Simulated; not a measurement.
# How the magnetic order of HfCo₂ melts

HfCo₂ (space group Fd3̄m, No. 227), with a = 6.898 Å. Classical Heisenberg spins (864 of them), simulated by Monte Carlo with exchange couplings computed with PBEsol.

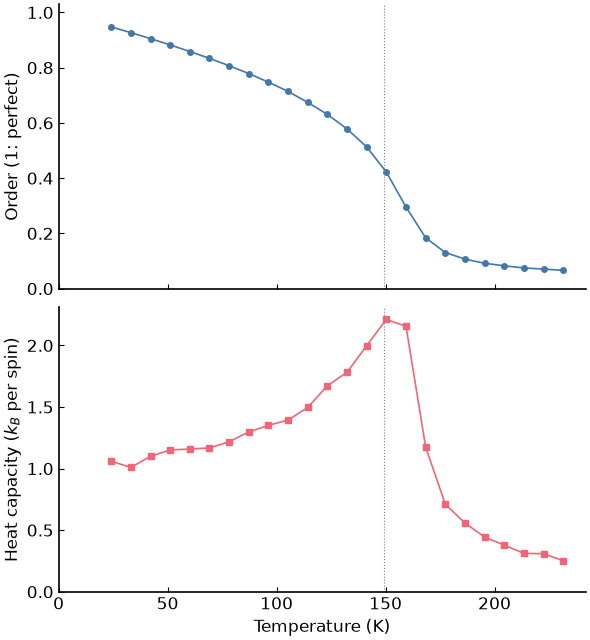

The heat capacity peaks near 149 K, where the ferromagnetic order breaks down; the grid of temperatures makes this uncertain by some 9 K. Mean-field theory with the same couplings puts the transition at 205 K, about 40 % higher, because it leaves out the fluctuations of neighbouring spins. Couplings and temperature belong to the order that was computed; the real material may order differently. Above the peak a little order remains because the simulated piece of crystal is finite, and the scatter of the points is statistical. Towards low temperature the heat capacity tends to one k_B per spin, not to zero: the spins are classical vectors.

Measured cost: 41 min on 4 threads of Arm Neoverse V1, shared host (SCF, exchange couplings and bands, from a saved state, PBEsol, spin-polarised, HfCo2, 6 atoms, k-mesh 10×10×10, cutoff 420 eV). The earlier runs whose files it reads are not counted.
